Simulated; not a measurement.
**Angle-resolved view of the (111) face of fcc Pd (9-atom slab)**

How far below the vacuum do the levels of the (111) face of fcc Pd (9-atom slab) lie, and where along the normal do they sit? Spin–orbit coupling is left out of the bands unless a step names it.

Main program and level: unnamed code; DFT, PBEsol, plane-wave PAW, default files, scalar-relativistic.

## 1. The structure

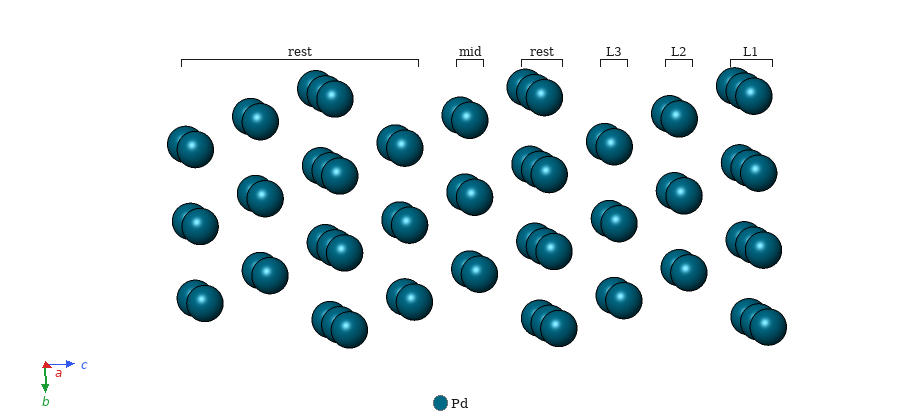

The cell as given, from the side, with the c axis across the page (palladium blue). 2×3×1 cells are drawn. Some periodic images of atoms are drawn too.

The cell holds 9 atoms: 9 Pd. Its edges and angles: a = 2.753 Å, b = 2.753 Å, c = 30.981 Å, α = 90.0°, β = 90.0°, γ = 60.0°. It derives from Pd. How the cell was made: stoichiometric; both faces alike. Regions: L1, 1 atom (1 Pd); L2, 1 atom (1 Pd); L3, 1 atom (1 Pd); mid, 1 atom (1 Pd); rest, 5 atoms (5 Pd). Vacuum lies along c.

## 2. Relaxation

Levels and vacuum steps follow bond lengths, so the atoms are relaxed first. 3 atoms are held to stand for the bulk.

input.yaml

```yaml
crystal:
  lattice:
    - [2.7527666992, 0.0, 0.0]
    - [1.3763833496, 2.3839658922, 0.0]
    - [0.0, 0.0, 30.9809967836]
  atoms:
    - { symbol: Pd, position: [0.0, 0.0, 0.790193968] }
    - { symbol: Pd, position: [0.333333333, 0.333333333, 0.717645476] }
    - { symbol: Pd, position: [0.666666667, 0.666666667, 0.645096984] }
    - { symbol: Pd, position: [0.0, 0.0, 0.572548492] }
    - { symbol: Pd, position: [0.333333333, 0.333333333, 0.5] }
    - { symbol: Pd, position: [0.666666667, 0.666666667, 0.427451508] }
    - { symbol: Pd, position: [0.0, 0.0, 0.354903016] }
    - { symbol: Pd, position: [0.333333333, 0.333333333, 0.282354524] }
    - { symbol: Pd, position: [0.666666667, 0.666666667, 0.209806032] }
kpoints:
  mp_grid: { grid: [12, 12, 1] }
scf:
  occupations: { method: fermi_dirac, width: 0.05 }
  n_extra_bands: 9
hamiltonian:
  xc: pbesol
  pseudopotentials: { kind: paw }
output:
  forces: true
  write_potential: true
  volumetric_format: []
relax:
  f_tol: 0.03
  max_steps: 45
  constraints: [{ sites: [3, 4, 5] }]
```

Command:

```sh
$ dft run input.yaml --threads 4 --pin off --max-ram 12288MiB --backend cpu --events-out ev --progress --plain --runs-dir out
```

Numbers of over 12 decimals in the logs are rounded to 6 here.

The program printed:

```text
scf.n_extra_bands = 9 over 81 filled bands (N_el = 162.0): the run solves 90 bands
Engine: dft, aarch64-unknown-linux-gnu
Pseudopotentials: kind: paw
Pseudopotential: Pd, paw, valence charge 18, recommended cutoff 420 eV (normal), Pd.paw
Functional definition: PBEsol
  exchange = pbesol_x
  correlation = pbesol_c
Crystal: 9 atoms, lattice volume = 203.313 Å³
Basis set: ecut = 420 eV, 3985 PW (Γ), exchange–correlation on 40×40×432 points (8 copies of the dense FFT grid, shifted against one another)
Bands: 90, of which v1, the nominal top of the filled ones, is band 81 counted from 1 (80 counted from 0)
Symmetry: 12 space group operations
Space group: P-3m1 (ITA 164), of the structure as read, at distance tolerance 5.9e-5 Å
k-points: 19 of 144
Non-local potential: Pd, projectors of the file, l = 0: 2, l = 1: 2, l = 2: 2, l = 3: 1
PAW form: soft (Blöchl's): semilocal exchange-correlation on the pseudo side does not see the compensation charge
PAW frozen core: Pd, regenerated for the run's functional, and the local potential with it (the file was generated under x = pbe(κ = 0.804, μ = 0.219515), c = pbe(β = 0.066725))
PAW one-centre angular grid: Pd, 590 points (default); XC on 64 Gauss nodes
Initial density: superposition of atomic densities (neutral atoms: chi_scale 0, normalization atom), corrected by the library's trained network
Initial wavefunctions: pseudopotential atomic-orbital guess
Functional: x = pbesol(κ = 0.804, μ = 0.123457), c = pbesol(β = 0.046)
SCF iter   1: F=—  HF=-62158.641808 eV  |F-HF|=—  |Δ(HF+E_count)|=         —  Δρ=2.29e-2  dr2=2.19e1  ethr=1.77e-3  ⟨swp⟩=6.3  Hψ=6181  notcnv=0
preconditioner: auto → LDOS  [metal: Δε(μ)=0.011 eV  Ē_g=5.179 eV  σ=0.050 eV  W_gap=0.06  n_scr=24 (ndim 8)  ℏωp=24.7 eV  f_vac=0.325  D(μ)=21.38/eV (n_scr^D=252)  β→1.0]
SCF iter   2: F=—  HF=-62158.574938 eV  |F-HF|=—  |Δ(HF+E_count)|=   6.69e-2  Δρ=1.36e-2  dr2=6.87e-1  ethr=1.77e-3  ⟨swp⟩=3.0  Hψ=3022  notcnv=0  defer=24
SCF iter   3: F=—  HF=-62158.499889 eV  |F-HF|=—  |Δ(HF+E_count)|=   7.50e-2  Δρ=3.42e-3  dr2=1.58e-1  ethr=4.24e-4  ⟨swp⟩=2.0  Hψ=2649  notcnv=0  defer=24
SCF iter   4: F=—  HF=-62158.499590 eV  |F-HF|=—  |Δ(HF+E_count)|=   2.99e-4  Δρ=1.29e-3  dr2=1.72e-2  ethr=9.76e-5  ⟨swp⟩=1.5  Hψ=1887  notcnv=0  defer=24
SCF iter   5: F=—  HF=-62158.499453 eV  |F-HF|=—  |Δ(HF+E_count)|=   1.37e-4  Δρ=8.84e-4  dr2=6.63e-3  ethr=1.06e-5  ⟨swp⟩=1.9  Hψ=2349  notcnv=0  defer=24
SCF iter   6: F=—  HF=-62158.499395 eV  |F-HF|=—  |Δ(HF+E_count)|=   5.82e-5  Δρ=3.28e-4  dr2=6.92e-4  ethr=4.10e-6  ⟨swp⟩=1.4  Hψ=1784  notcnv=0  defer=24
SCF iter   7: F=—  HF=-62158.499414 eV  |F-HF|=—  |Δ(HF+E_count)|=   1.85e-5  Δρ=1.15e-4  dr2=4.37e-5  ethr=4.27e-7  ⟨swp⟩=1.6  Hψ=1874  notcnv=0  defer=24
SCF iter   8: F=—  HF=-62158.499416 eV  |F-HF|=—  |Δ(HF+E_count)|=   2.25e-6  Δρ=6.70e-5  dr2=3.00e-5  ethr=1.39e-8  ⟨swp⟩=12.2  Hψ=16771  notcnv=0
SCF iter   9: F=-62158.499403 eV  HF=-62158.499417 eV  |F-HF|=1.43e-5  |Δ(HF+E_count)|=   1.08e-6  Δρ=6.62e-5  dr2=1.53e-5  ethr=1.39e-8  ⟨swp⟩=11.9  Hψ=16609  notcnv=0
SCF 1 converged in 9 iterations: F = -62158.499403 eV  dr2 = 1.53e-5
  Residual-converged pass: ⟨swp⟩=1.1  Hψ=1788  notcnv=0  max |occ|·‖R‖ = 7.1e-9 eV (tolerance 1.0e-8 eV)  dr2=1.53e-5  dr2_onsite=4.31e-7  max |Δocc| = 1.1e-10
  greatest PAW one-centre occupation: 0.999 electrons in one spin orbital (limit 2), on the Pd atom at site 8 (counted from 0), in its partial waves of l = 0
relax step   1: F+E_penalty+E_count = -62158.49940279 eV  Δ(F+E_penalty+E_count) = +0.000e0 eV  max|allowed force component| = 8.388e-2 eV/Å  Δτ_max = 0.0000 Å  (9 SCF iters, dr2 threshold 2.25e-5 eV, accepted)
Initial density: handed on by an earlier stage of this run
Initial wavefunctions: those handed on with the density
iter 1 solved again at ethr=6.57e-4 eV; its pass at ethr=3.10e-3 eV (dr2=1.06e0 eV) is discarded
SCF iter   1: F=—  HF=-62158.570159 eV  |F-HF|=—  |Δ(HF+E_count)|=         —  Δρ=1.22e-2  dr2=9.16e-1  ethr=6.57e-4  ⟨swp⟩=1.1  Hψ=5894  notcnv=0  defer=24
preconditioner: auto → LDOS  [metal: Δε(μ)=0.003 eV  Ē_g=5.218 eV  σ=0.050 eV  W_gap=0.01  n_scr=24 (ndim 8)  ℏωp=24.7 eV  f_vac=0.330  D(μ)=21.31/eV (n_scr^D=252)  β→1.0]
SCF iter   2: F=—  HF=-62158.557129 eV  |F-HF|=—  |Δ(HF+E_count)|=   1.30e-2  Δρ=7.87e-3  dr2=3.92e-1  ethr=5.65e-4  ⟨swp⟩=2.2  Hψ=2618  notcnv=0  defer=24
SCF iter   3: F=—  HF=-62158.513511 eV  |F-HF|=—  |Δ(HF+E_count)|=   4.36e-2  Δρ=3.36e-3  dr2=5.18e-2  ethr=2.42e-4  ⟨swp⟩=2.3  Hψ=2660  notcnv=0  defer=24
SCF iter   4: F=—  HF=-62158.507630 eV  |F-HF|=—  |Δ(HF+E_count)|=   5.88e-3  Δρ=8.00e-4  dr2=2.25e-3  ethr=3.20e-5  ⟨swp⟩=2.4  Hψ=2736  notcnv=0  defer=24
SCF iter   5: F=—  HF=-62158.507359 eV  |F-HF|=—  |Δ(HF+E_count)|=   2.71e-4  Δρ=2.20e-4  dr2=4.00e-4  ethr=1.39e-6  ⟨swp⟩=2.1  Hψ=2590  notcnv=0  defer=24
SCF iter   6: F=—  HF=-62158.507359 eV  |F-HF|=—  |Δ(HF+E_count)|=   5.62e-7  Δρ=1.55e-4  dr2=2.18e-4  ethr=2.47e-7  ⟨swp⟩=1.9  Hψ=2158  notcnv=0  defer=24
SCF iter   7: F=—  HF=-62158.507347 eV  |F-HF|=—  |Δ(HF+E_count)|=   1.26e-5  Δρ=9.95e-5  dr2=7.19e-5  ethr=1.35e-7  ⟨swp⟩=1.8  Hψ=2174  notcnv=0  defer=24
SCF iter   8: F=—  HF=-62158.507667 eV  |F-HF|=—  |Δ(HF+E_count)|=   3.20e-4  Δρ=2.54e-5  dr2=3.58e-6  ethr=4.44e-8  ⟨swp⟩=1.7  Hψ=1994  notcnv=0  defer=24
SCF iter   9: F=—  HF=-62158.507668 eV  |F-HF|=—  |Δ(HF+E_count)|=   9.81e-7  Δρ=1.24e-5  dr2=7.18e-7  ethr=2.21e-9  ⟨swp⟩=2.1  Hψ=2519  notcnv=0  defer=24
SCF iter  10: F=—  HF=-62158.507668 eV  |F-HF|=—  |Δ(HF+E_count)|=   4.65e-7  Δρ=7.15e-6  dr2=3.31e-7  ethr=4.43e-10  ⟨swp⟩=1.6  Hψ=1928  notcnv=0  defer=24
SCF iter  11: F=-62158.507668 eV  HF=-62158.507668 eV  |F-HF|=4.83e-8  |Δ(HF+E_count)|=   1.01e-7  Δρ=3.19e-6  dr2=6.30e-8  ethr=6.17e-11  ⟨swp⟩=8.8  Hψ=12824  notcnv=0
SCF 2 converged in 11 iterations: F = -62158.507668 eV  dr2 = 6.30e-8
relax step   2: F+E_penalty+E_count = -62158.50766840 eV  Δ(F+E_penalty+E_count) = -8.266e-3 eV  max|allowed force component| = 3.568e-2 eV/Å  Δτ_max = 0.0929 Å  (11 SCF iters, accepted)
SCF iter   1: F=—  HF=-62158.511616 eV  |F-HF|=—  |Δ(HF+E_count)|=         —  Δρ=2.66e-3  dr2=2.02e-2  ethr=3.21e-4  ⟨swp⟩=3.4  Hψ=3161  notcnv=0  defer=24
preconditioner: auto → LDOS  [metal: Δε(μ)=0.010 eV  Ē_g=5.265 eV  σ=0.050 eV  W_gap=0.05  n_scr=24 (ndim 8)  ℏωp=24.7 eV  f_vac=0.330  D(μ)=21.57/eV (n_scr^D=252)  β→1.0]
SCF iter   2: F=—  HF=-62158.511230 eV  |F-HF|=—  |Δ(HF+E_count)|=   3.87e-4  Δρ=1.82e-3  dr2=2.04e-2  ethr=1.25e-5  ⟨swp⟩=2.7  Hψ=3242  notcnv=0  defer=24
SCF iter   3: F=—  HF=-62158.508564 eV  |F-HF|=—  |Δ(HF+E_count)|=   2.67e-3  Δρ=6.26e-4  dr2=1.43e-3  ethr=1.25e-5  ⟨swp⟩=2.0  Hψ=2646  notcnv=0  defer=24
SCF iter   4: F=—  HF=-62158.508418 eV  |F-HF|=—  |Δ(HF+E_count)|=   1.46e-4  Δρ=2.74e-4  dr2=3.64e-4  ethr=8.85e-7  ⟨swp⟩=3.0  Hψ=3210  notcnv=0  defer=24
SCF iter   5: F=—  HF=-62158.508358 eV  |F-HF|=—  |Δ(HF+E_count)|=   5.99e-5  Δρ=9.76e-5  dr2=6.51e-5  ethr=2.25e-7  ⟨swp⟩=2.0  Hψ=2354  notcnv=0  defer=24
SCF iter   6: F=—  HF=-62158.508677 eV  |F-HF|=—  |Δ(HF+E_count)|=   3.19e-4  Δρ=3.96e-5  dr2=1.44e-5  ethr=4.02e-8  ⟨swp⟩=2.0  Hψ=2494  notcnv=0  defer=24
SCF iter   7: F=—  HF=-62158.508677 eV  |F-HF|=—  |Δ(HF+E_count)|=   3.14e-7  Δρ=2.63e-5  dr2=5.15e-6  ethr=8.87e-9  ⟨swp⟩=1.4  Hψ=1829  notcnv=0  defer=24
SCF iter   8: F=—  HF=-62158.508677 eV  |F-HF|=—  |Δ(HF+E_count)|=   1.98e-8  Δρ=8.46e-6  dr2=3.16e-7  ethr=3.18e-9  ⟨swp⟩=1.9  Hψ=2262  notcnv=0  defer=24
SCF iter   9: F=-62158.508677 eV  HF=-62158.508677 eV  |F-HF|=6.01e-8  |Δ(HF+E_count)|=   1.99e-8  Δρ=3.78e-6  dr2=3.54e-8  ethr=6.17e-11  ⟨swp⟩=10.3  Hψ=12898  notcnv=0
SCF 3 converged in 9 iterations: F = -62158.508677 eV  dr2 = 3.54e-8
relax step   3: F+E_penalty+E_count = -62158.50867663 eV  Δ(F+E_penalty+E_count) = -1.008e-3 eV  max|allowed force component| = 1.654e-3 eV/Å  Δτ_max = 0.0228 Å  (9 SCF iters, accepted)
NSCF: frozen V_eff on 19 k-points
the band table was solved once a step of the walk had ended and its energy, with any forces and stress, was formed, with the checks that follow a solve (7142 applications of the Hamiltonian). They found nothing against the state; the energy, forces and stress were not computed again (output.eigenvalues in the input reference)
WARN: The output density's exchange-correlation potential varies sharply where the density is thin. Do not read a vacuum level from v_tot or v_xc, or from such a field of the output density. On a cell that repeats whose density bears no net charge and no dipole along the vacuum's axis use v_es (v_loc + v_h of the components); under efield.dipole_correction with no amplitude use v_es + v_field, which holds any externa [...]
SCF converged after 9 iterations
Free energy (F): -62158.508677 eV
Harris-Foulkes:  -62158.508677 eV  (|F-HF|=6.01e-8)
Internal energy: -62158.333199 eV  (E = F + TS)
E sigma→0 (E₀):  -62158.420938 eV
Entropy (-TS):   -0.175478 eV (-19.498 meV/atom)
Fermi energy:    10.980539 eV
--- Per-component energies (eV) ---
  E_band       = -2646.010253
  E_kinetic    = 4619.319123
  E_local      = -250814.592496  (includes V_loc(G=0)·N_el)
  E_nonlocal   = 1974.001217
  E_hartree    = 123219.763168
  E_xc         = -1506.999705
  E_vxc        = -1897.636748  (∫ρ·V_xc dr)
  E_paw        = -33163.571607  (= ΣΔE_a)
  E_vpaw       = -2966.575283  (= ΣTr[D̂ρ^β])
  E_aug_tail   = 0.002039  (compensation charges beyond the density's cutoff)
  E_ewald      = 93511.022346
  E_core_change = 2.722717  (= ΣΔE_core)
  E_smearing   = -0.175478  (= −TS)
  E_closure    = 0.000000  (closes the sum)
  Σ components = -62158.508677   (vs F -62158.508677, Δ=0.00e0)
--- Forces (eV/Å), atoms counted from 1 ---
  atom   1  Pd     0.00000000     0.00000000    -0.00063975
  atom   2  Pd     0.00000000     0.00000000     0.00165397
  atom   3  Pd    -0.00000000    -0.00000000    -0.00030316
  atom   4  Pd     0.00000000    -0.00000000    -0.10994299
  atom   5  Pd     0.00000000     0.00000000     0.00000000
  atom   6  Pd     0.00000000     0.00000000     0.10994299
  atom   7  Pd     0.00000000     0.00000000     0.00030316
  atom   8  Pd     0.00000000    -0.00000000    -0.00165397
  atom   9  Pd     0.00000000    -0.00000000     0.00063975
  max |Σ_I F_I| component: 1.08e-18 eV/Å
--- Band table (eV; the first three rows and the last of 19) ---
  k-point 0: bands = [... 77 lower, 9.8838, 10.0665, 10.0665, 10.3563, 10.3563, 10.6399, 10.6399, 10.8646, ... 5 higher]
  k-point 1: bands = [... 77 lower, 9.9029, 10.0088, 10.0862, 10.2059, 10.3337, 10.3659, 10.6192, 10.6483, ... 5 higher]
  k-point 2: bands = [... 77 lower, 9.7919, 9.9695, 10.0703, 10.1319, 10.3846, 10.5807, 10.6651, 10.9000, ... 5 higher]
  k-point 18: bands = [... 77 lower, 10.7497, 10.8220, 10.8220, 10.8510, 16.9624, 16.9782, 16.9782, 17.1645, ... 5 higher]
--- Relaxed structure (3 steps of the walk, 3 accepted, 0 SCFs on fresh bases) ---
  F+E_penalty+E_count = -62158.50867663 eV   max|allowed force component| = 1.654e-3 eV/Å
  atoms:
    - { symbol: Pd, position: [5.439716930055656e-19, -1.087943386011131e-18, 0.787932] }
    - { symbol: Pd, position: [0.333333, 0.333333, 0.715875] }
    - { symbol: Pd, position: [0.666667, 0.666667, 0.644277] }
    - { symbol: Pd, position: [0.0, 0.0, 0.572548492] }
    - { symbol: Pd, position: [0.333333, 0.333333, 0.5] }
    - { symbol: Pd, position: [0.666667, 0.666667, 0.427451508] }
    - { symbol: Pd, position: [-1.9720750671359524e-19, 3.944150134271905e-19, 0.355723] }
    - { symbol: Pd, position: [0.333333, 0.333333, 0.284125] }
    - { symbol: Pd, position: [0.666667, 0.666667, 0.212068] }
```

Run time: 15 s. Hardware: 4 threads of Arm Neoverse V2, shared host; peak memory 0.8 GiB.

Step by step:

```csv
step,energy less that of the first step (eV),largest force component (eV/Å)
1,0.0000,0.0839
2,-0.0083,0.0357
3,-0.0093,0.0017
```

The run keeps the 12 symmetry operations that it works with, so distortions that break them were not tested.

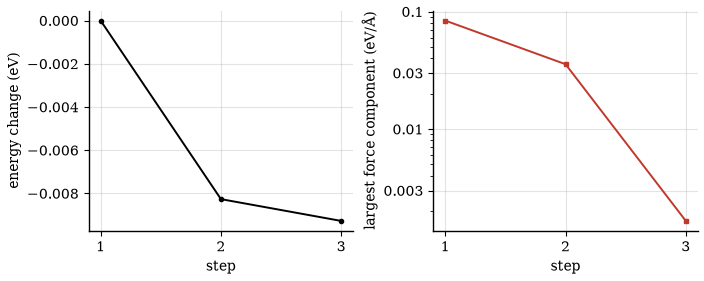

Energy and largest force along the relaxation.

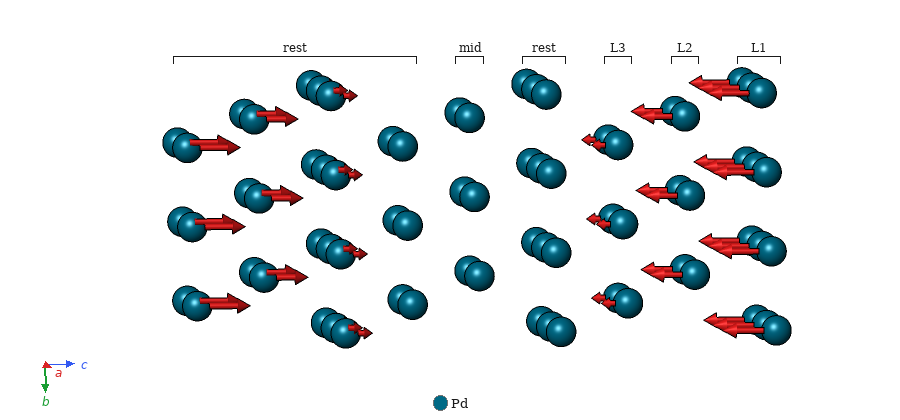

Displacements in the relaxation, exaggerated; the longest in the cell stands for 0.07 Å. 2×3×1 cells are drawn. Some periodic images of atoms are drawn too.

The atoms that moved most (Å):

```csv
atom,dx,dy,dz,length
Pd1,0.000,0.000,-0.070,0.070
Pd9,0.000,0.000,0.070,0.070
Pd8,0.000,0.000,0.055,0.055
Pd2,0.000,0.000,-0.055,0.055
Pd3,0.000,0.000,-0.025,0.025
Pd7,0.000,0.000,0.025,0.025
```

This step gave:

| Property | Result |
| --- | --- |
| free energy | -62158.5087 eV |
| energy at zero smearing | -62158.4209 eV |
| smearing term TS | 0.1755 eV |
| Fermi energy | 10.98 eV |
| symmetry operations | 12 |
| work function, upper face | 5.352 eV |
| work function, lower face | 5.352 eV |

The relaxation ends 1.0 meV an atom lower, with a largest force component of 0.0017 eV/Å on the free atoms.

[end of part 1 of 2]

[Logs are printed without paths, hosts, clocks, repeated set-up lines and the standing remarks that a program may print on its own settings, such as how far it seeks lower states.]

[Hosts, paths, dates, database ids (printed as entryN), source tags and the programs' standing remarks are cut or masked in the printed files.]

[Maps of the electrostatic potential energy from the program leave out the sawtooth potential of an applied field or a dipole correction, so their vacuum need not be flat; work functions include it.]
